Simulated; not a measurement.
**AlFH₅NOSi: trial inputs and their diagnosis**

Aim: try 3 inputs for AlFH₅NOSi as typed, read how each ends, and find what has to change.

The runs use an electronic-structure code, Gaussian basis; the settings change from run to run.

## (1) The molecule

The geometry comes from an earlier relaxation with PBE0-D4 in a triple-zeta def2 set; it is a stationary point, not always the lowest conformer.

10 atoms, charge 0, spin multiplicity 1.

Atoms are counted from 1 here; the program's logs count them from 0.

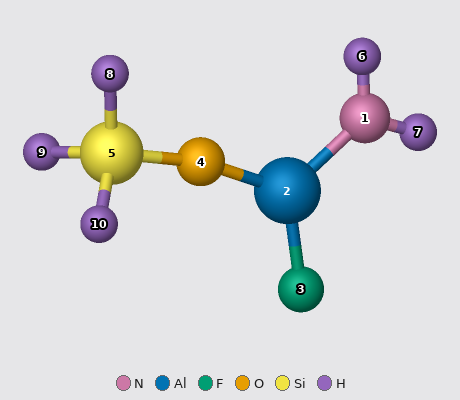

The structure; nitrogen pink, aluminium blue, fluorine teal, oxygen amber, silicon yellow, hydrogen purple; atoms are numbered from 1 in the order of the file.

## (2) Attempt 1

Input file in.yaml:

```yaml
crystal:
  periodic: [false, false, false]
  atoms:
    - {symbol: N, position_ang: [-3.356646, 1.024523, -4.101065]}
    - {symbol: Al, position_ang: [-0.539181, -1.017764, -2.457524]}
    - {symbol: F, position_ang: [0.886708, -3.801307, -4.278259]}
    - {symbol: O, position_ang: [0.717203, -0.198539, 0.900435]}
    - {symbol: Si, position_ang: [2.369843, 0.058572, 4.057243]}
    - {symbol: H, position_ang: [-4.360997, 2.759570, -3.164468]}
    - {symbol: H, position_ang: [-4.185303, 0.620813, -6.112944]}
    - {symbol: H, position_ang: [1.898089, 3.044141, 5.309107]}
    - {symbol: H, position_ang: [1.168309, -2.160557, 6.139413]}
    - {symbol: H, position_ang: [5.584794, -0.442091, 3.714662]}
basis:
  gaussian: {orbitals: def2-mTZVPP}
magnetization: {spin_polarized: true, initial_magnetization: 2}
hamiltonian: {xc: {name: r2SCAN0}}
output: {forces: true}
```

Run with:

```console
dft run in.yaml --threads 4 --pin off --events-out ev --progress --plain --max-ram 10444MiB
```

What it wrote:

```text
Functional definition: r2SCAN0
  name "r2SCAN0"
  cite "Bursch, Neugebauer, Ehlert & Grimme, J. Chem. Phys. 156, 134105 (2022) doi:10.1063/5.0086040"
  cite "Furness, Kaplan, Ning, Perdew & Sun, J. Phys. Chem. Lett. 11, 8208 (2020) doi:10.1021/acs.jpclett.0c02405"
  cite "Furness, Kaplan, Ning, Perdew & Sun, J. Phys. Chem. Lett. 11, 9248 (2020) doi:10.1021/acs.jpclett.0c03077"
  parent r2scan
  parameter a = 0.25
  parameter k0 = 0.174
  parameter k1 = 0.065
  parameter a1 = 4.9479
  exchange = (1 - a)*r2scan_x(k0 = k0, k1 = k1, a1 = a1) + a*exact_x
  correlation = r2scan_c
1313 factors; integrals over basis functions are off by at most 7.0e-4 eV
mean field evaluation 1: about -20704.7246 eV, gradient 9.5e1 eV
mean field evaluation 2: about -19110.7534 eV, gradient 2.2e2 eV
mean field evaluation 4: about -20285.3095 eV, gradient 1.5e2 eV
mean field evaluation 8: about -20767.2354 eV, gradient 2.4e1 eV
mean field evaluation 16: about -20777.0116 eV, gradient 1.5e0 eV
mean field evaluation 32: about -20777.3508 eV, gradient 1.7e-1 eV
mean field evaluation 64: about -20766.8036 eV, gradient 4.8e1 eV
mean field evaluation 96: about -20778.5907 eV, gradient 2.3e-3 eV
Error: SIGTERM received: run cancelled behind 120 evaluations of the mean field
```

It took 91 s on 4 threads of Arm Neoverse V1, shared host.

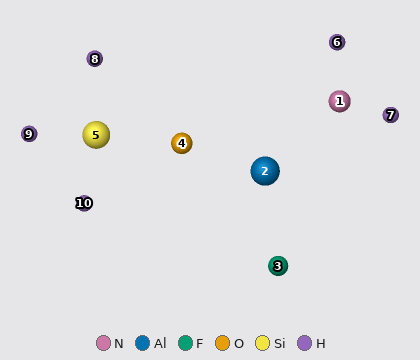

The geometry of this input.

What is wrong: The run hit its time limit. The geometry is stretched to more than twice its size. The shortest distance is 2.21 Å (N1–H6), against 1.01 Å in the relaxed molecule. It also asks for charge 0 and multiplicity 3, another species or state than the molecule above. To mend it, use the relaxed coordinates, and set charge and spin to those of the species named.

## (3) Attempt 2

Input file in.yaml:

```yaml
crystal:
  periodic: [false, false, false]
  atoms:
    - {symbol: N, position_ang: [-1.068024, 0.279415, -1.118472]}
    - {symbol: Al, position_ang: [-0.171558, -0.323834, -0.670234]}
    - {symbol: F, position_ang: [0.241830, -1.209507, -1.361264]}
    - {symbol: O, position_ang: [0.195601, -0.054147, 0.286502]}
    - {symbol: Si, position_ang: [0.646321, 0.018636, 1.106521]}
    - {symbol: H, position_ang: [-1.189363, 0.752610, -0.863037]}
    - {symbol: H, position_ang: [-1.331687, 0.169313, -1.945028]}
    - {symbol: H, position_ang: [0.603938, 0.830220, 1.447938]}
    - {symbol: H, position_ang: [0.371735, -0.687450, 1.674385]}
    - {symbol: H, position_ang: [1.776980, -0.140665, 1.181938]}
basis:
  gaussian: {orbitals: cc-pVTZ-DK}
total_charge: 1
magnetization: {spin_polarized: true, initial_magnetization: 1}
hamiltonian: {xc: {name: B3LYP5}}
scf: {lower_state_search: light}
```

Same command.

What it wrote, cut to the lines that bear on the results:

```text
Functional definition: B3LYP5
  name "B3LYP5"
  cite "Stephens, Devlin, Chabalowski & Frisch, J. Phys. Chem. 98, 11623 (1994) doi:10.1021/j100096a001"
  cite "Becke, Phys. Rev. A 38, 3098 (1988) doi:10.1103/PhysRevA.38.3098"
  cite "Lee, Yang & Parr, Phys. Rev. B 37, 785 (1988) doi:10.1103/PhysRevB.37.785"
  cite "Vosko, Wilk & Nusair, Can. J. Phys. 58, 1200 (1980) doi:10.1139/p80-159"
[...]
1360 factors; their error is unknown
[...]
mean field -20716.99360233 eV, -761.3354724031 hartree, gradient 6.0e-5 eV, S^2 0.754052; 2 other end points of the search recorded, 0 dependent functions left out
reference -20716.99384393 eV, -761.3354812815 hartree; 28, 27 occupied and 200, 201 virtual orbitals, 1360 factors
Total energy: -20716.99384393 eV, -761.3354812815 hartree
Relativity: scalar
```

Wall time 9 s (4 threads of Arm Neoverse V1, shared host); peak memory 0.83 GiB.

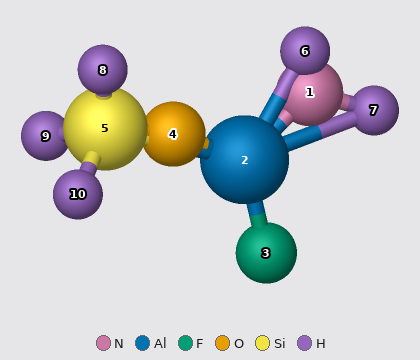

The geometry of this input.

**Diagnosis.** The run converged, but a converged run isn't a right one. The geometry is squeezed well below its size. The shortest distance is 0.55 Å (N1–H6), against 1.01 Å in the relaxed molecule. It also asks for charge 1 and multiplicity 2, another species or state than the molecule above. Its energy is no property of the relaxed molecule. Fix: use the relaxed coordinates, and set charge and spin to those of the species named.

## (4) Attempt 3

Input file in.yaml:

```yaml
crystal:
  periodic: [false, false, false]
  atoms:
    - {symbol: N, position_ang: [-0.915449, 0.279415, -1.304884]}
    - {symbol: Al, position_ang: [-0.147049, -0.323834, -0.781939]}
    - {symbol: F, position_ang: [0.282134, -1.209507, -1.166798]}
    - {symbol: O, position_ang: [0.195601, -0.054147, 0.245573]}
    - {symbol: Si, position_ang: [0.754041, 0.018636, 1.290941]}
    - {symbol: H, position_ang: [-1.189363, 0.752610, -0.863037]}
    - {symbol: H, position_ang: [-1.331687, 0.169313, -1.945028]}
    - {symbol: H, position_ang: [0.603938, 0.968590, 1.447938]}
    - {symbol: H, position_ang: [0.318630, -0.687450, 1.674385]}
    - {symbol: H, position_ang: [1.776980, -0.120570, 1.181938]}
basis:
  gaussian: {orbitals: ANO-RCC-VTZP, fitting: {mean_field: def2-universal-jkfit}}
total_charge: -1
magnetization: {spin_polarized: true, initial_magnetization: 1}
hamiltonian: {xc: {name: LC-wPBE}}
output: {forces: true}
```

The command is unchanged.

What it wrote, cut to the lines that bear on the results:

```text
Functional definition: LC-wPBE
  name "LC-wPBE"
  cite "Vydrov & Scuseria, J. Chem. Phys. 125, 234109 (2006) doi:10.1063/1.2409292"
  cite "Heyd & Scuseria, J. Chem. Phys. 120, 7274 (2004) doi:10.1063/1.1668634"
  cite "Ernzerhof & Perdew, J. Chem. Phys. 109, 3313 (1998) doi:10.1063/1.476928"
  cite "Perdew, Burke & Ernzerhof, Phys. Rev. Lett. 77, 3865 (1996) doi:10.1103/PhysRevLett.77.3865"
  parent pbe
[...]
577 factors; integrals over basis functions are off by at most 9.5e-1 eV
577 factors; integrals over basis functions are off by at most 2.5e-4 eV
[...]
mean field -20754.60090076 eV, -762.7175151292 hartree, gradient 2.7e-5 eV, S^2 0.750197; 6 other end points of the search recorded, 0 dependent functions left out
[...]
reference -20754.60090077 eV, -762.7175151295 hartree; 29, 28 occupied and 199, 200 virtual orbitals, 577 factors
[...]
Relativity: scalar
Atom 0 at    -0.915449     0.279415    -1.304884 Å, force   -38.558822    26.683679   -51.105416 eV/Å
Atom 1 at    -0.147049    -0.323834    -0.781939 Å, force    -8.168776    23.551015     5.064317 eV/Å
Atom 2 at     0.282134    -1.209507    -1.166798 Å, force    48.091272   -99.615839   -44.275980 eV/Å
Atom 3 at     0.195601    -0.054147     0.245573 Å, force     0.451201    18.569029    29.459799 eV/Å
Atom 4 at     0.754041     0.018636     1.290941 Å, force    27.281035     8.758355    27.764787 eV/Å
Atom 5 at    -1.189363     0.752610    -0.863037 Å, force   -16.623034    27.859492    23.767768 eV/Å
Atom 6 at    -1.331687     0.169313    -1.945028 Å, force   -13.522391    -1.431316   -19.502745 eV/Å
Atom 7 at     0.603938     0.968590     1.447938 Å, force    -4.139980    31.829107     8.680636 eV/Å
Atom 8 at     0.318630    -0.687450     1.674385 Å, force   -19.049779   -32.674140    21.714820 eV/Å
Atom 9 at     1.776980    -0.120570     1.181938 Å, force    24.239274    -3.529382    -1.567986 eV/Å
Dipole moment:     1.478699    -0.827624     1.138074 e Å
```

It took 14 s on 4 threads of Arm Neoverse V1, shared host; peak memory 0.78 GiB.

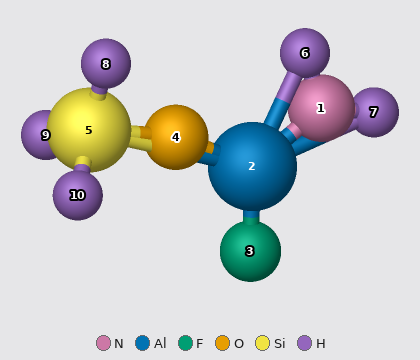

The geometry of this input.

Diagnosis: It ended without an error, which proves nothing about the input. The geometry is squeezed well below its size. The shortest distance is 0.70 Å (N1–H6), against 1.01 Å in the relaxed molecule. It also asks for charge -1 and multiplicity 2, another species or state than the molecule above. Its energy is no property of the relaxed molecule. Cure: use the relaxed coordinates, and set charge and spin to those of the species named.

## (5) Summary

```csv
attempt,level,ended,cause,time
1,r2SCAN0/def2-mTZVPP,timeout,the geometry is stretched to more than twice its size,91 s
2,B3LYP5/cc-pVTZ-DK,converged,the geometry is squeezed well below its size,9 s
3,LC-wPBE/ANO-RCC-VTZP,converged,the geometry is squeezed well below its size,14 s
```

**Reading.** 1 timeout, 2 converged. The dangerous case is the input that converges on a wrong geometry, charge, spin, basis or grid: often only a look at the input shows it.
